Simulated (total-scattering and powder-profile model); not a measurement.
# When intensities mislead: texture in TiNi

TiNi, tetragonal, space group I4/mmm (No. 139), with a = 6.114 Å and c = 11.470 Å (computed by DFT). The lines were simulated for Cu Kα₁ radiation, once for crystallites that point in all directions alike and once for a sample with a preferred orientation. Lines that stand closer than their width are drawn as one, and each pattern is scaled to its own strongest.

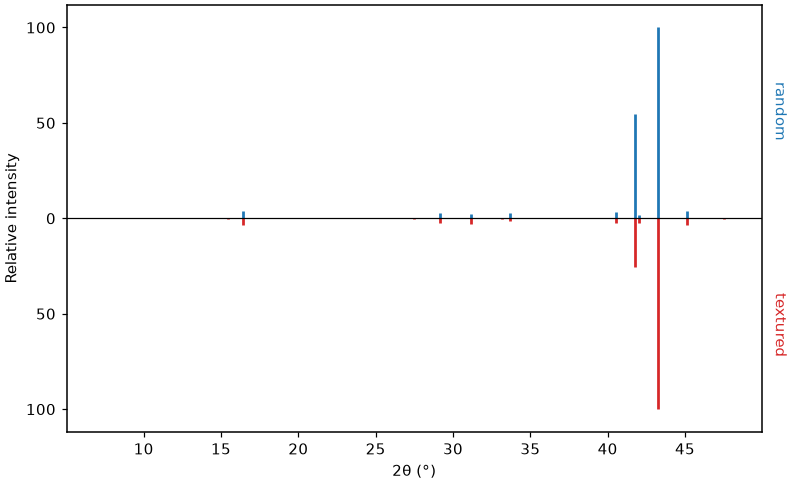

(220) at 41.8° changes most, from 54 % to 25 % of the strongest peak. The texture follows the March–Dollase function with parameter 1.5, over 1: crystallites lie mostly with (010) planes standing on the sample's surface, as needles do, and reflections of planes near to (010) lose. The run says nothing on whether this crystal structure is the stable one.
